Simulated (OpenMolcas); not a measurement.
# Multiconfigurational calculation for As³⁺

System: As³⁺.
Method: state-averaged MS-RASPT2, IPEA shift 0.5, imaginary shift 0.5 hartree, active space 2 electrons in the shells 4s 4p 4d; RAS3 4d with at most 2 electrons, basis ANO-RCC-VTZP, DKH2 scalar Hamiltonian, spin-orbit coupling by RASSI with atomic mean-field integrals (OpenMolcas).

### Output (extracts)
```
--- CASPT2 ---
Orbital specifications:
      -----------------------

      Symmetry species                           1   2
                                                ag  au
      Frozen orbitals                            8   6
      Inactive orbitals                          0   0
      Active orbitals                            6   3
      Secondary orbitals                         7  13
      Deleted orbitals                           0   0
      Number of basis functions                 21  22
Type of calculation                        MS-CASPT2
      Fock operator                              state-specific
      IPEA shift                                 0.50
      Real shift                                 0.00
      Imaginary shift                            0.50
      The input orbitals will be transformed to quasi-canonical
Reference energy:       -2256.1503735565
      E2 (Non-variational):      -0.0006995669
      Shift correction:          -0.0000284441
      E2 (Variational):          -0.0007280110
      Total energy:           -2256.1511015675
      Residual norm:              0.0000000097
      Reference weight:           0.99973
      Contributions to the CASPT2 correlation energy
      Active & Virtual Only:         -0.0006995669
      One Inactive Excited:           0.0000000000
      Two Inactive Excited:           0.0000000000
Reference energy:       -2256.1503735565
      E2 (Non-variational):      -0.0006995667
      Shift correction:          -0.0000284441
      E2 (Variational):          -0.0007280109
      Total energy:           -2256.1511015674
      Residual norm:              0.0000000097
      Reference weight:           0.99973
      Contributions to the CASPT2 correlation energy
      Active & Virtual Only:         -0.0006995667
      One Inactive Excited:           0.0000000000
      Two Inactive Excited:           0.0000000000
::    CASPT2 Root  1     Total energy:  -2256.15110157
::    CASPT2 Root  2     Total energy:  -2256.15110157
::    CASPT2 Root  3     Total energy:  -2256.15110157
::    MS-CASPT2 Root  1     Total energy:  -2256.15110157
::    MS-CASPT2 Root  2     Total energy:  -2256.15110157
::    MS-CASPT2 Root  3     Total energy:  -2256.15110157
--- CASPT2 ---
Orbital specifications:
      -----------------------

      Symmetry species                           1   2
                                                ag  au
      Frozen orbitals                            8   6
      Inactive orbitals                          0   0
      Active orbitals                            6   3
      Secondary orbitals                         7  13
      Deleted orbitals                           0   0
      Number of basis functions                 21  22
Type of calculation                        MS-CASPT2
      Fock operator                              state-specific
      IPEA shift                                 0.50
      Real shift                                 0.00
      Imaginary shift                            0.50
      The input orbitals will be transformed to quasi-canonical
Reference energy:       -2256.9635274405
      E2 (Non-variational):      -0.0046130054
      Shift correction:          -0.0001694050
      E2 (Variational):          -0.0047824104
      Total energy:           -2256.9683098508
      Residual norm:              0.0000004918
      Reference weight:           0.99834
      Contributions to the CASPT2 correlation energy
      Active & Virtual Only:         -0.0046130054
      One Inactive Excited:           0.0000000000
      Two Inactive Excited:           0.0000000000
Reference energy:       -2256.1719112608
      E2 (Non-variational):      -0.0010454148
      Shift correction:          -0.0001000274
      E2 (Variational):          -0.0011454422
      Total energy:           -2256.1730567030
      Residual norm:              0.0000005254
      Reference weight:           0.99943
      Contributions to the CASPT2 correlation energy
      Active & Virtual Only:         -0.0010454148
      One Inactive Excited:           0.0000000000
      Two Inactive Excited:           0.0000000000
::    CASPT2 Root  1     Total energy:  -2256.96830985
::    CASPT2 Root  2     Total energy:  -2256.17305670
::    CASPT2 Root  3     Total energy:  -2256.17305647
::    CASPT2 Root  4     Total energy:  -2256.17305647
::    CASPT2 Root  5     Total energy:  -2256.17305647
::    CASPT2 Root  6     Total energy:  -2256.17305539
::    CASPT2 Root  7     Total energy:  -2256.01320238
::    MS-CASPT2 Root  1     Total energy:  -2256.96835590
::    MS-CASPT2 Root  2     Total energy:  -2256.17305670
::    MS-CASPT2 Root  3     Total energy:  -2256.17305647
::    MS-CASPT2 Root  4     Total energy:  -2256.17305647
::    MS-CASPT2 Root  5     Total energy:  -2256.17305647
::    MS-CASPT2 Root  6     Total energy:  -2256.17305539
::    MS-CASPT2 Root  7     Total energy:  -2256.01315633
--- CASPT2 ---
Orbital specifications:
      -----------------------

      Symmetry species                           1   2
                                                ag  au
      Frozen orbitals                            8   6
      Inactive orbitals                          0   0
      Active orbitals                            6   3
      Secondary orbitals                         7  13
      Deleted orbitals                           0   0
      Number of basis functions                 21  22
Type of calculation                        MS-CASPT2
      Fock operator                              state-specific
      IPEA shift                                 0.50
      Real shift                                 0.00
      Imaginary shift                            0.50
      The input orbitals will be transformed to quasi-canonical
Reference energy:       -2256.6277297744
      E2 (Non-variational):      -0.0007577732
      Shift correction:          -0.0000279698
      E2 (Variational):          -0.0007857430
      Total energy:           -2256.6285155175
      Residual norm:              0.0000000893
      Reference weight:           0.99972
      Contributions to the CASPT2 correlation energy
      Active & Virtual Only:         -0.0007577732
      One Inactive Excited:           0.0000000000
      Two Inactive Excited:           0.0000000000
Reference energy:       -2256.6277297744
      E2 (Non-variational):      -0.0007577740
      Shift correction:          -0.0000279699
      E2 (Variational):          -0.0007857439
      Total energy:           -2256.6285155183
      Residual norm:              0.0000000893
      Reference weight:           0.99972
      Contributions to the CASPT2 correlation energy
      Active & Virtual Only:         -0.0007577740
      One Inactive Excited:           0.0000000000
      Two Inactive Excited:           0.0000000000
::    CASPT2 Root  1     Total energy:  -2256.62851552
::    CASPT2 Root  2     Total energy:  -2256.62851552
::    CASPT2 Root  3     Total energy:  -2256.62851552
::    MS-CASPT2 Root  1     Total energy:  -2256.62851552
::    MS-CASPT2 Root  2     Total energy:  -2256.62851552
::    MS-CASPT2 Root  3     Total energy:  -2256.62851552
--- CASPT2 ---
Orbital specifications:
      -----------------------

      Symmetry species                           1   2
                                                ag  au
      Frozen orbitals                            8   6
      Inactive orbitals                          0   0
      Active orbitals                            6   3
      Secondary orbitals                         7  13
      Deleted orbitals                           0   0
      Number of basis functions                 21  22
Type of calculation                        MS-CASPT2
      Fock operator                              state-specific
      IPEA shift                                 0.50
      Real shift                                 0.00
      Imaginary shift                            0.50
      The input orbitals will be transformed to quasi-canonical
Reference energy:       -2256.4500828868
      E2 (Non-variational):      -0.0051530642
      Shift correction:          -0.0002202231
      E2 (Variational):          -0.0053732873
      Total energy:           -2256.4554561741
      Residual norm:              0.0000002055
      Reference weight:           0.99802
      Contributions to the CASPT2 correlation energy
      Active & Virtual Only:         -0.0051530642
      One Inactive Excited:           0.0000000000
      Two Inactive Excited:           0.0000000000
Reference energy:       -2256.4500828868
      E2 (Non-variational):      -0.0051530676
      Shift correction:          -0.0002202237
      E2 (Variational):          -0.0053732914
      Total energy:           -2256.4554561781
      Residual norm:              0.0000002055
      Reference weight:           0.99802
      Contributions to the CASPT2 correlation energy
      Active & Virtual Only:         -0.0051530676
      One Inactive Excited:           0.0000000000
      Two Inactive Excited:           0.0000000000
::    CASPT2 Root  1     Total energy:  -2256.45545617
::    CASPT2 Root  2     Total energy:  -2256.45545618
::    CASPT2 Root  3     Total energy:  -2256.45545617
::    MS-CASPT2 Root  1     Total energy:  -2256.45545618
::    MS-CASPT2 Root  2     Total energy:  -2256.45545617
::    MS-CASPT2 Root  3     Total energy:  -2256.45545617
```

### Spin-orbit levels, grouped by J and assigned

| Configuration | Level | E (cm⁻¹) | LS purity (%) | Landé g |
| --- | --- | --- | --- | --- |
| 4s² | ¹S₀ | 0 | 100 | – |
| 4s 4p | ³P°₀ | 72,440 | 100 | – |
| 4s 4p | ³P°₁ | 73,460 | 100 | 1.501 |
| 4s 4p | ³P°₂ | 75,660 | 100 | 1.501 |
| 4s 4p | ¹P°₁ | 112,600 | 100 | 1.001 |
| 4p² | ¹D₂ | 174,300 | 96 | 1.021 |
| 4p² | ³P₀ | 177,000 | 99 | – |
| 4p² | ³P₁ | 178,300 | 100 | 1.501 |
| 4p² | ³P₂ | 180,700 | 96 | 1.480 |

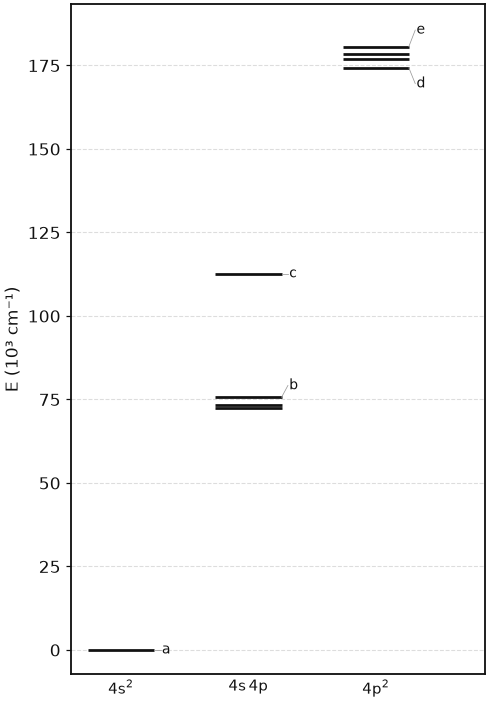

Fig. 1: The lowest computed levels of As³⁺ (arsenic, Z = 33), 5 of them lettered. a: 4s² ¹S₀ at 0; b: 4s 4p ³P°₂ at 75,700 cm⁻¹; c: 4s 4p ¹P°₁ at 113,000 cm⁻¹; d: 4p² ¹D₂ at 174,000 cm⁻¹; e: 4p² ³P₂ at 181,000 cm⁻¹.

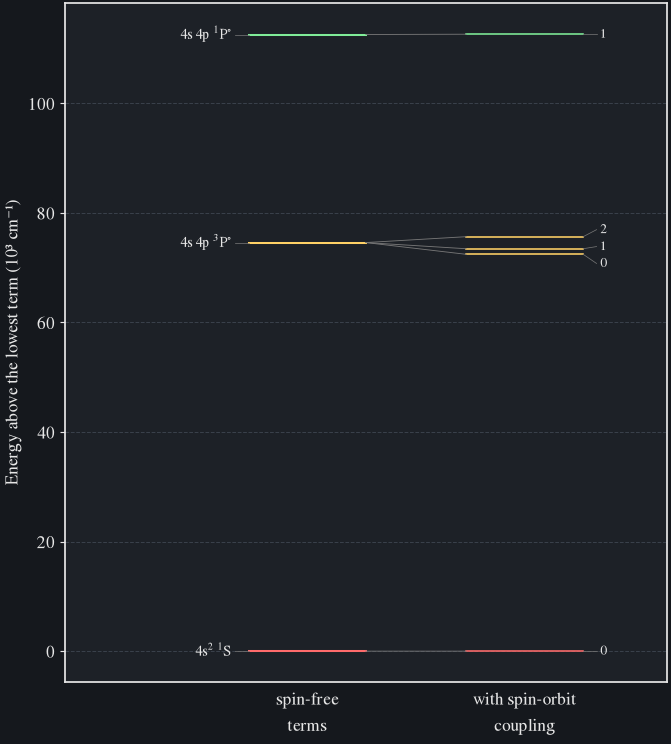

Fig. 2: Terms of As³⁺ (arsenic, Z = 33) without and with spin-orbit coupling; numbers at the right are J. 4s² ¹S (at 0) gives the one level J = 0; 4s 4p ³P° (at 74,600 cm⁻¹) splits over 3,220 cm⁻¹ into J = 0, 1, 2 from the bottom up (normal); 4s 4p ¹P° (at 113,000 cm⁻¹) gives the one level J = 1. The ground level lies 1.52 cm⁻¹ below the lowest term.

### The input
```
&GATEWAY
Coord
1

As 0.0 0.0 0.0
Basis=ANO-RCC-VTZP
Group=XYZ
NoMove
AngMom=0.0 0.0 0.0
AMFI
&SEWARD
&RASSCF
FileOrb=start.orb
Symmetry=1
Spin=3
nActEl=2 0 0
Inactive=8 6
Ras2=1 3
CIRoot=3 3 1
SDav=3
CIMx=300
Iter=120 100
PrWF=0.3
OrbListing=Nothing
MaxOrb=0
Atom
>>> COPY $Project.JobIph JOBPRE
&RASSCF
FileOrb=start.orb
Symmetry=1
Spin=3
nActEl=2 0 2
Inactive=8 6
Ras2=1 3
Ras3=5 0
CIRoot=3 3 1
SDav=18
CIMx=300
Iter=120 100
PrWF=0.3
OrbListing=Nothing
MaxOrb=0
Thrs=2.0e-7 1.0e-1 5.0e-4
Atom
>>> COPY $Project.JobIph JOB001
&RASSCF
FileOrb=start.orb
Symmetry=1
Spin=1
nActEl=2 0 2
Inactive=8 6
Ras2=1 3
Ras3=5 0
CIRoot=7 7 1
SDav=27
CIMx=300
Iter=120 100
PrWF=0.3
OrbListing=Nothing
MaxOrb=0
Thrs=2.0e-7 1.0e-1 5.0e-4
Atom
>>> COPY $Project.JobIph JOB002
&RASSCF
FileOrb=start.orb
Symmetry=2
Spin=3
nActEl=2 0 2
Inactive=8 6
Ras2=1 3
Ras3=5 0
CIRoot=3 3 1
SDav=18
CIMx=300
Iter=120 100
PrWF=0.3
OrbListing=Nothing
MaxOrb=0
Thrs=2.0e-7 1.0e-1 5.0e-4
Atom
>>> COPY $Project.JobIph JOB003
&RASSCF
FileOrb=start.orb
Symmetry=2
Spin=1
nActEl=2 0 2
Inactive=8 6
Ras2=1 3
Ras3=5 0
CIRoot=3 3 1
SDav=18
CIMx=300
Iter=120 100
PrWF=0.3
OrbListing=Nothing
MaxOrb=0
Thrs=2.0e-7 1.0e-1 5.0e-4
Atom
>>> COPY $Project.JobIph JOB004
&RASSI
NrOfJobIphs=4 3 7 3 3
1 2 3
1 2 3 4 5 6 7
1 2 3
1 2 3
IphNames
JOB001
JOB002
JOB003
JOB004
EJob
SpinOrbit
DIPRint=1.0
SOCoupling=1000.0
Subsets=2
MEES
Property=10
'ANGMOM' 1 'ANGMOM' 2 'ANGMOM' 3 'MLTPL  1' 1 'MLTPL  1' 2 'MLTPL  1' 3
'AMFI' 1 'AMFI' 2 'AMFI' 3 'MLTPL  2' 6
SOProperty=3
'ANGMOM' 1 'ANGMOM' 2 'ANGMOM' 3
>>> COPY JOB001 $Project.JobIph
&CASPT2
Multistate=3 1 2 3
Frozen=8 6
IPEA=0.5
Imaginary=0.5
MaxIter=60
WThr=0.0 0.3 0.05
PrWF=0.5
NoMix
>>> COPY JOB002 $Project.JobIph
&CASPT2
Multistate=7 1 2 3 4 5 6 7
Frozen=8 6
IPEA=0.5
Imaginary=0.5
MaxIter=60
WThr=0.0 0.3 0.05
PrWF=0.5
NoMix
>>> COPY JOB003 $Project.JobIph
&CASPT2
Multistate=3 1 2 3
Frozen=8 6
IPEA=0.5
Imaginary=0.5
MaxIter=60
WThr=0.0 0.3 0.05
PrWF=0.5
NoMix
>>> COPY JOB004 $Project.JobIph
&CASPT2
Multistate=3 1 2 3
Frozen=8 6
IPEA=0.5
Imaginary=0.5
MaxIter=60
WThr=0.0 0.3 0.05
PrWF=0.5
NoMix
```

The file start.orb holds starting orbitals from an earlier step. A driver script formed the levels outside the program, from RASSI's spin-orbit matrix and the CASPT2 energies (for multi-state variants, the effective Hamiltonian), averaged over the components of each term or state. The log and the time are those of the CASPT2 step.

Launched with:
```bash
OMP_NUM_THREADS=1 MOLCAS_MEM=2252 MOLCAS_PROJECT=a pymolcas a.inp > a.log  # once for each step of the input, in one work folder
```

### Key numbers

- outcome: converged
- lowest level: 4s² ¹S₀
- first excited level: 4s 4p ³P°₀, 72,444 cm⁻¹
- energy of the lowest spin-free term: −2256.96836 hartree
- energy of the lowest spin-orbit level: −2256.96836 hartree
- CASPT2 correlation energy: −0.0048 hartree
- largest spread among components of a term: 0.3 cm⁻¹
- lowest reference weight: 0.994
- hardware: 1 CPU thread, shared host
- wall time: 2.4 s

### Remarks

To bear in mind: extra active shells serve correlation only, their own levels not computed; only configurations of the active space are included.
